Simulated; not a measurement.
# SiO2 (P3_121): the host for defect calculations, part 3 of 3

Aim: the runs on the perfect crystal SiO2 (P3_121) that a defect calculation needs first.

Plane-wave PAW DFT, r2SCAN; relaxation of the host's cell and atoms; PAW set soft_1 (the session's first sound run).

So far. Step 3 (Dielectric tensors of the host): The principal values of the electronic dielectric tensor are 2.49, 2.49 and 2.52. The principal values of the static dielectric tensor are 4.64, 4.64 and 4.86.

### Step 7. Defect free supercell relaxed from displaced atoms

This step: plane-wave PAW DFT, r2SCAN; relaxation of the defect-free supercell from random displacements, a test of the host's stability; PAW set soft_1.

pristine.rattled/input.yaml

```yaml
crystal:
  lattice:
    - [9.8422041343, 0.0, 0.0]
    - [-4.9211020672, 8.5235988096, 0.0]
    - [0.0, 0.0, 10.8330695259]
  atoms:
    - { symbol: Si, position: [0.2655143582, 0.2655143582, 0.0] }
    - { symbol: Si, position: [0.0, 0.2344856418, 0.3333333334] }
    - { symbol: Si, position: [0.2344856418, 0.0, 0.1666666666] }
    - { symbol: O, position: [0.1345190254, 0.2066064985, 0.3922921182] }
    - { symbol: O, position: [0.2933935015, 0.4279125269, 0.0589587848] }
    - { symbol: O, position: [0.0720874731, 0.3654809746, 0.2256254514] }
    - { symbol: O, position: [0.2066064985, 0.1345190254, 0.1077078818] }
    - { symbol: O, position: [0.3654809746, 0.0720874731, 0.2743745486] }
    - { symbol: O, position: [0.4279125269, 0.2933935015, 0.4410412152] }
    - { symbol: Si, position: [0.2655143582, 0.2655143582, 0.5] }
    - { symbol: Si, position: [0.0, 0.2344856418, 0.8333333333] }
    - { symbol: Si, position: [0.2344856418, 0.0, 0.6666666666] }
    - { symbol: O, position: [0.1345190254, 0.2066064985, 0.8922921182] }
    - { symbol: O, position: [0.2933935015, 0.4279125269, 0.5589587848] }
    - { symbol: O, position: [0.0720874731, 0.3654809746, 0.7256254514] }
    - { symbol: O, position: [0.2066064985, 0.1345190254, 0.6077078818] }
    - { symbol: O, position: [0.3654809746, 0.0720874731, 0.7743745486] }
    - { symbol: O, position: [0.4279125269, 0.2933935015, 0.9410412152] }
    - { symbol: Si, position: [0.2655143582, 0.7655143582, 0.0] }
    - { symbol: Si, position: [0.0, 0.7344856418, 0.3333333334] }
    - { symbol: Si, position: [0.2344856418, 0.5, 0.1666666666] }
    - { symbol: O, position: [0.1345190254, 0.7066064985, 0.3922921182] }
    - { symbol: O, position: [0.2933935015, 0.9279125269, 0.0589587848] }
    - { symbol: O, position: [0.0720874731, 0.8654809746, 0.2256254514] }
    - { symbol: O, position: [0.2066064985, 0.6345190254, 0.1077078818] }
    - { symbol: O, position: [0.3654809746, 0.5720874731, 0.2743745486] }
    - { symbol: O, position: [0.4279125269, 0.7933935015, 0.4410412152] }
    - { symbol: Si, position: [0.2655143582, 0.7655143582, 0.5] }
    - { symbol: Si, position: [0.0, 0.7344856418, 0.8333333333] }
    - { symbol: Si, position: [0.2344856418, 0.5, 0.6666666666] }
    - { symbol: O, position: [0.1345190254, 0.7066064985, 0.8922921182] }
    - { symbol: O, position: [0.2933935015, 0.9279125269, 0.5589587848] }
    - { symbol: O, position: [0.0720874731, 0.8654809746, 0.7256254514] }
    - { symbol: O, position: [0.2066064985, 0.6345190254, 0.6077078818] }
    - { symbol: O, position: [0.3654809746, 0.5720874731, 0.7743745486] }
    - { symbol: O, position: [0.4279125269, 0.7933935015, 0.9410412152] }
    - { symbol: Si, position: [0.7655143582, 0.2655143582, 0.0] }
    - { symbol: Si, position: [0.5, 0.2344856418, 0.3333333334] }
    - { symbol: Si, position: [0.7344856418, 0.0, 0.1666666666] }
    - { symbol: O, position: [0.6345190254, 0.2066064985, 0.3922921182] }
    - { symbol: O, position: [0.7933935015, 0.4279125269, 0.0589587848] }
    - { symbol: O, position: [0.5720874731, 0.3654809746, 0.2256254514] }
    - { symbol: O, position: [0.7066064985, 0.1345190254, 0.1077078818] }
    - { symbol: O, position: [0.8654809746, 0.0720874731, 0.2743745486] }
    - { symbol: O, position: [0.9279125269, 0.2933935015, 0.4410412152] }
    - { symbol: Si, position: [0.7655143582, 0.2655143582, 0.5] }
    - { symbol: Si, position: [0.5, 0.2344856418, 0.8333333333] }
    - { symbol: Si, position: [0.7344856418, 0.0, 0.6666666666] }
    - { symbol: O, position: [0.6345190254, 0.2066064985, 0.8922921182] }
    - { symbol: O, position: [0.7933935015, 0.4279125269, 0.5589587848] }
    - { symbol: O, position: [0.5720874731, 0.3654809746, 0.7256254514] }
    - { symbol: O, position: [0.7066064985, 0.1345190254, 0.6077078818] }
    - { symbol: O, position: [0.8654809746, 0.0720874731, 0.7743745486] }
    - { symbol: O, position: [0.9279125269, 0.2933935015, 0.9410412152] }
    - { symbol: Si, position: [0.7655143582, 0.7655143582, 0.0] }
    - { symbol: Si, position: [0.5, 0.7344856418, 0.3333333334] }
    - { symbol: Si, position: [0.7344856418, 0.5, 0.1666666666] }
    - { symbol: O, position: [0.6345190254, 0.7066064985, 0.3922921182] }
    - { symbol: O, position: [0.7933935015, 0.9279125269, 0.0589587848] }
    - { symbol: O, position: [0.5720874731, 0.8654809746, 0.2256254514] }
    - { symbol: O, position: [0.7066064985, 0.6345190254, 0.1077078818] }
    - { symbol: O, position: [0.8654809746, 0.5720874731, 0.2743745486] }
    - { symbol: O, position: [0.9279125269, 0.7933935015, 0.4410412152] }
    - { symbol: Si, position: [0.7655143582, 0.7655143582, 0.5] }
    - { symbol: Si, position: [0.5, 0.7344856418, 0.8333333333] }
    - { symbol: Si, position: [0.7344856418, 0.5, 0.6666666666] }
    - { symbol: O, position: [0.6345190254, 0.7066064985, 0.8922921182] }
    - { symbol: O, position: [0.7933935015, 0.9279125269, 0.5589587848] }
    - { symbol: O, position: [0.5720874731, 0.8654809746, 0.7256254514] }
    - { symbol: O, position: [0.7066064985, 0.6345190254, 0.6077078818] }
    - { symbol: O, position: [0.8654809746, 0.5720874731, 0.7743745486] }
    - { symbol: O, position: [0.9279125269, 0.7933935015, 0.9410412152] }
basis:
  ecutwfc: 500
  xc_grid: 2
hamiltonian:
  xc: r2scan
  pseudopotentials: { kind: paw, paw: { folder: soft_1 } }
kpoints:
  mp_grid: { grid: [1, 1, 1], shift: [0.25, 0.25, 0.25] }
scf:
  occupations: { method: fermi_dirac, width: 0.01 }
  max_iter: 80
output:
  forces: true
relax:
  f_tol: 0.01
  max_steps: 120
  random_displacement: { amplitude: 0.08, seed: 6596 }
checkpoint:
  write: "../pristine.rattled.run"
  compress: false
  write_wavefunctions: false
  write_every: 100000
```

Command:

```bash
dft run input.yaml --threads 8 --pin off --max-ram 22609MiB --backend cpu --events-out ev --progress --plain --runs-dir out
```

Numbers of over 12 decimals in the logs are rounded to 6 here.

What it wrote:

```text
[...]
Crystal: 72 atoms, lattice volume = 908.797 Å³
Basis set: ecut = 500 eV, 23025 PW (Γ), exchange–correlation on 144×144×160 points (8 copies of the dense FFT grid, shifted against one another)
Bands: 264, of which v1, the nominal top of the filled ones, is band 192 counted from 1 (191 counted from 0)
Symmetry: 1 space group operations
k-points: 1
[...]
SCF iter   1: F=—  HF=-42745.284318 eV  |F-HF|=—  |Δ(HF+E_count)|=         —  Δρ=1.33e-1  dr2=1.47e2  dr2_τ=1.71e1  ethr=3.10e-3  ⟨swp⟩=6.0  Hψ=1178  notcnv=0  defer=34
[...]
SCF iter   9: F=-42714.136607 eV  HF=-42714.136607 eV  |F-HF|=9.90e-8  |Δ(HF+E_count)|=   2.61e-6  Δρ=6.80e-6  dr2=3.40e-7  dr2_τ=4.86e-8  ethr=6.51e-10  ⟨swp⟩=5.0  Hψ=803  notcnv=0
SCF 1 converged in 9 iterations: F = -42714.136607 eV  dr2 = 3.40e-7
[...]
relax step   1: F+E_penalty+E_count = -42714.13660691 eV  Δ(F+E_penalty+E_count) = +0.000e0 eV  max|allowed force component| = 7.890e0 eV/Å  Δτ_max = 0.0000 Å  (9 SCF iters, dr2 threshold 2.50e-6 eV, accepted)
[...]
relax step   2: F+E_penalty+E_count = -42719.06043836 eV  Δ(F+E_penalty+E_count) = -4.924e0 eV  max|allowed force component| = 4.644e0 eV/Å  Δτ_max = 0.0601 Å  (6 SCF iters, dr2 threshold 1.00e-4 eV, accepted)
relax step   3: F+E_penalty+E_count = -42722.40168516 eV  Δ(F+E_penalty+E_count) = -3.341e0 eV  max|allowed force component| = 1.242e-1 eV/Å  Δτ_max = 0.0825 Å  (6 SCF iters, dr2 threshold 1.00e-4 eV, accepted)
relax step   4: F+E_penalty+E_count = -42722.41530563 eV  Δ(F+E_penalty+E_count) = -1.362e-2 eV  max|allowed force component| = 5.174e-3 eV/Å  Δτ_max = 0.0335 Å  (8 SCF iters, dr2 threshold 9.64e-7 eV, accepted)
[...]
SCF iter   2: F=-42722.415306 eV  HF=-42722.415306 eV  |F-HF|=6.57e-9  |Δ(HF+E_count)|=   1.55e-8  Δρ=2.09e-6  dr2=3.07e-8  dr2_τ=2.09e-9  ethr=2.60e-11  ⟨swp⟩=2.0  Hψ=758  notcnv=0
SCF 5 converged in 2 iterations: F = -42722.415306 eV  dr2 = 3.07e-8
relax step   5: F+E_penalty+E_count = -42722.41530565 eV  Δ(F+E_penalty+E_count) = -2.074e-8 eV  max|allowed force component| = 5.167e-3 eV/Å  Δτ_max = 0.0000 Å  (2 SCF iters, accepted)
[...]
SCF iter   2: F=-42722.415306 eV  HF=-42722.415306 eV  |F-HF|=3.35e-10  |Δ(HF+E_count)|=   2.02e-9  Δρ=1.10e-6  dr2=9.17e-9  dr2_τ=5.72e-10  ethr=8.00e-12  ⟨swp⟩=3.0  Hψ=604  notcnv=0
SCF 6 converged in 2 iterations: F = -42722.415306 eV  dr2 = 9.17e-9
SCF converged after 2 iterations
Free energy (F): -42722.415306 eV
[...]
Internal energy: -42722.415306 eV  (E = F + TS)
E sigma→0 (E₀):  -42722.415306 eV
Fermi energy:    5.703756 eV
[...]
--- Forces (eV/Å), atoms counted from 1 ---
  atom   1  Si     0.00072981    -0.00013838     0.00292701
  atom   2  Si    -0.00056511     0.00227902    -0.00027914
  atom   3  Si     0.00121103     0.00053435     0.00046137
  atom   4  O      0.00416058     0.00075121    -0.00170592
  atom   5  O      0.00399754     0.00398850     0.00046563
  atom   6  O     -0.00235179    -0.00144504    -0.00138284
  atom   7  O     -0.00202756    -0.00041853     0.00113861
  atom   8  O      0.00303688    -0.00253343     0.00227168
  atom   9  O      0.00360247     0.00148403    -0.00127870
  atom  10  Si    -0.00137086    -0.00040297    -0.00196829
  atom  11  Si     0.00219898     0.00144653     0.00136599
  atom  12  Si     0.00066948     0.00111440     0.00022478
  atom  13  O      0.00218422    -0.00005471    -0.00089544
  atom  14  O      0.00362443     0.00039887     0.00075394
  atom  15  O     -0.00081106    -0.00306359     0.00207848
  atom  16  O     -0.00166982    -0.00166846     0.00130200
  atom  17  O     -0.00263880    -0.00063160     0.00018146
  atom  18  O      0.00276215     0.00029089     0.00054984
  atom  19  Si    -0.00144250     0.00051927     0.00156653
  atom  20  Si    -0.00070962     0.00318013    -0.00221518
  atom  21  Si    -0.00024782    -0.00032381     0.00052062
  atom  22  O      0.00002141    -0.00103080     0.00040881
  atom  23  O      0.00186288     0.00276427     0.00021865
  atom  24  O     -0.00324157     0.00106663     0.00114055
  atom  25  O     -0.00280115    -0.00053656     0.00037736
  atom  26  O     -0.00000165    -0.00057713    -0.00174131
  atom  27  O     -0.00029441     0.00151907    -0.00208485
  atom  28  Si    -0.00157793    -0.00373089    -0.00018268
  atom  29  Si    -0.00104500     0.00230897    -0.00145510
  atom  30  Si    -0.00152296     0.00117903     0.00004995
  atom  31  O     -0.00128955    -0.00136897    -0.00033401
  atom  32  O      0.00149604    -0.00019524     0.00000753
  atom  33  O     -0.00409086    -0.00234951     0.00321272
  atom  34  O     -0.00085212    -0.00257563     0.00042615
  atom  35  O     -0.00098430     0.00042880    -0.00100529
  atom  36  O      0.00036080     0.00295193    -0.00105971
  atom  37  Si    -0.00050197    -0.00020773     0.00094009
  atom  38  Si    -0.00056838     0.00197229    -0.00148602
  atom  39  Si     0.00046084     0.00219202    -0.00196557
  atom  40  O      0.00496314    -0.00094503    -0.00210027
[...]
atom  61  O     -0.00517440    -0.00124143     0.00196606
  atom  62  O     -0.00007076    -0.00146417    -0.00274650
  atom  63  O      0.00109035    -0.00004479    -0.00146968
  atom  64  Si    -0.00149031    -0.00182885     0.00147763
  atom  65  Si    -0.00162452     0.00292966    -0.00074347
  atom  66  Si     0.00222060     0.00059545    -0.00173550
  atom  67  O      0.00014335    -0.00241286     0.00055388
  atom  68  O      0.00159074     0.00051379    -0.00039006
  atom  69  O     -0.00313361    -0.00044663     0.00154109
  atom  70  O     -0.00249640    -0.00262418     0.00120852
  atom  71  O      0.00116417    -0.00175512    -0.00016833
  atom  72  O     -0.00045452     0.00133473    -0.00046503
  max |Σ_I F_I| component: 1.16e-3 eV/Å
--- Relaxed structure (5 steps of the walk, 5 accepted, 0 SCFs on fresh bases) ---
  F+E_penalty+E_count = -42722.41530565 eV   max|allowed force component| = 5.167e-3 eV/Å
  atoms:
    - { symbol: Si, position: [0.265892, 0.265418, -0.000469] }
    - { symbol: Si, position: [0.000230, 0.234565, 0.333160] }
    - { symbol: Si, position: [0.235066, -0.000123, 0.166110] }
    - { symbol: O, position: [0.134550, 0.206472, 0.392224] }
    - { symbol: O, position: [0.293711, 0.427660, 0.058742] }
    - { symbol: O, position: [0.072558, 0.365475, 0.225394] }
    - { symbol: O, position: [0.206858, 0.134118, 0.107025] }
    - { symbol: O, position: [0.365811, 0.072373, 0.273973] }
    - { symbol: O, position: [0.428230, 0.293787, 0.440490] }
    - { symbol: Si, position: [0.265888, 0.265675, 0.499695] }
    - { symbol: Si, position: [0.000598, 0.234761, 0.832860] }
    - { symbol: Si, position: [0.235557, 0.000304, 0.666202] }
    - { symbol: O, position: [0.135099, 0.206749, 0.891672] }
    - { symbol: O, position: [0.293849, 0.428140, 0.558577] }
    - { symbol: O, position: [0.072747, 0.365925, 0.725257] }
    - { symbol: O, position: [0.207425, 0.134772, 0.607469] }
    - { symbol: O, position: [0.366390, 0.072442, 0.774025] }
    - { symbol: O, position: [0.428457, 0.293647, 0.940676] }
    - { symbol: Si, position: [0.266524, 0.765551, -0.000314] }
    - { symbol: Si, position: [0.000834, 0.734585, 0.333152] }
    - { symbol: Si, position: [0.235063, 0.499911, 0.166493] }
    - { symbol: O, position: [0.135407, 0.706831, 0.392175] }
    - { symbol: O, position: [0.294426, 0.928015, 0.058545] }
    - { symbol: O, position: [0.072795, 0.864970, 0.224979] }
    - { symbol: O, position: [0.207602, 0.634691, 0.107525] }
    - { symbol: O, position: [0.365967, 0.571782, 0.274313] }
    - { symbol: O, position: [0.428951, 0.793641, 0.440572] }
    - { symbol: Si, position: [0.266713, 0.766018, 0.499695] }
    - { symbol: Si, position: [0.001121, 0.734663, 0.832945] }
    - { symbol: Si, position: [0.235342, 0.500370, 0.666456] }
    - { symbol: O, position: [0.135522, 0.706612, 0.891940] }
    - { symbol: O, position: [0.294797, 0.928641, 0.558381] }
    - { symbol: O, position: [0.073276, 0.865307, 0.724972] }
    - { symbol: O, position: [0.208047, 0.635372, 0.607700] }
    - { symbol: O, position: [0.366326, 0.571968, 0.774234] }
    - { symbol: O, position: [0.428929, 0.793379, 0.940760] }
    - { symbol: Si, position: [0.766231, 0.265628, -0.000277] }
    - { symbol: Si, position: [0.500366, 0.234766, 0.332918] }
    - { symbol: Si, position: [0.735035, -0.000132, 0.166199] }
    - { symbol: O, position: [0.634781, 0.206883, 0.392055] }
    - { symbol: O, position: [0.794576, 0.427956, 0.059141] }
    - { symbol: O, position: [0.572689, 0.365681, 0.225151] }
    - { symbol: O, position: [0.706869, 0.134108, 0.107059] }
    - { symbol: O, position: [0.865534, 0.072230, 0.274243] }
    - { symbol: O, position: [0.928235, 0.293684, 0.440780] }
    - { symbol: Si, position: [0.765814, 0.265727, 0.499736] }
    - { symbol: Si, position: [0.500731, 0.234966, 0.832966] }
    - { symbol: Si, position: [0.735011, 0.000182, 0.666157] }
    - { symbol: O, position: [0.635412, 0.207371, 0.891921] }
    - { symbol: O, position: [0.793973, 0.428208, 0.558739] }
    - { symbol: O, position: [0.572706, 0.366004, 0.725265] }
    - { symbol: O, position: [0.706820, 0.134591, 0.607368] }
    - { symbol: O, position: [0.865982, 0.072434, 0.773875] }
    - { symbol: O, position: [0.928614, 0.293517, 0.940749] }
    - { symbol: Si, position: [0.766862, 0.765899, -0.000392] }
    - { symbol: Si, position: [0.500770, 0.734321, 0.332927] }
    - { symbol: Si, position: [0.735407, 0.500153, 0.166553] }
    - { symbol: O, position: [0.635456, 0.706679, 0.391874] }
    - { symbol: O, position: [0.794687, 0.928230, 0.058672] }
    - { symbol: O, position: [0.572666, 0.864853, 0.224854] }
    - { symbol: O, position: [0.708083, 0.634868, 0.107293] }
    - { symbol: O, position: [0.865903, 0.572034, 0.274661] }
    - { symbol: O, position: [0.929057, 0.794111, 0.440682] }
    - { symbol: Si, position: [0.766544, 0.766030, 0.499579] }
    - { symbol: Si, position: [0.500995, 0.734475, 0.833014] }
    - { symbol: Si, position: [0.735262, 0.500469, 0.666451] }
    - { symbol: O, position: [0.635779, 0.706957, 0.891913] }
    - { symbol: O, position: [0.794155, 0.928446, 0.558328] }
    - { symbol: O, position: [0.572815, 0.865251, 0.725104] }
    - { symbol: O, position: [0.707862, 0.635298, 0.607506] }
    - { symbol: O, position: [0.866143, 0.572279, 0.774272] }
    - { symbol: O, position: [0.929323, 0.794012, 0.940580] }
```

The job ended after 48 s (8 threads of Arm Neoverse V2, shared host; peak memory 2 GiB).

Relaxation path:

```tsv
step	energy less that of the first step (eV)	largest force component (eV/Å)
1	0.0000	7.8899
2	-4.9238	4.6438
3	-8.2651	0.1242
4	-8.2787	0.0052
5	-8.2787	0.0052
```

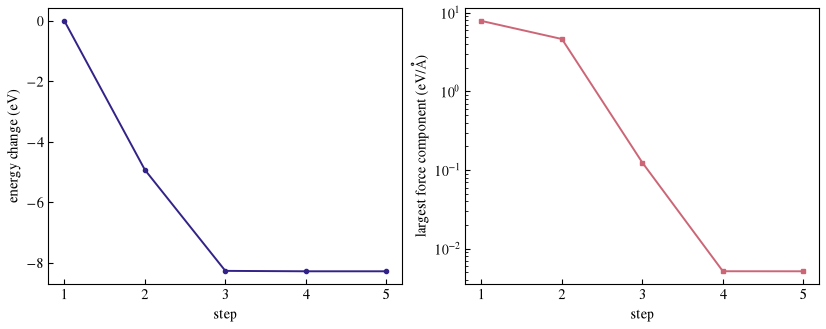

Energy and largest force along the relaxation.

The relaxation ends 115 meV an atom lower than the displaced start, with a largest force component of 0.0052 eV/Å.

### Step 8. Results

```
primitive cell vectors, lengths                                      : 4.921, 4.921, 5.417 Å
electronic dielectric constant                                       : principal values (2.49, 2.49, 2.52)
static dielectric constant                                           : principal values (4.64, 4.64, 4.86)
gap on the k-mesh of the response run (PBEsol)                       : 5.83 eV
supercell relaxed in its symmetry less the displaced and relaxed one : 0.000 eV
energy an atom at one point at (¼, ¼, ¼) less that on the dense mesh : 0.000 eV
```

**Reading.** Step 7: The energy fell by 8.279 eV from the randomly displaced start; against the sites as typed, O60 ends farthest off, by 0.01 Å, once the mean shift is taken out. The displaced cell ends within 0.01 eV of the symmetric one relaxed in its symmetry, so no lower structure shows in this supercell. The k-mesh can miss the band edges, so this gap is an upper bound at this level. All at zero temperature.

[Logs are printed without paths, hosts, clocks, repeated set-up lines and the standing remarks that a program may print on its own settings, such as how far it seeks lower states.]

[Hosts, paths, dates, database ids (printed as entryN), source tags and the programs' standing remarks are cut or masked in the printed files.]

[Runs of the host that timed out are not shown.]

[For some hosts the program warned that the k-mesh of the response run may be too coarse for force constants and the static dielectric constant; such warnings are not always shown.]
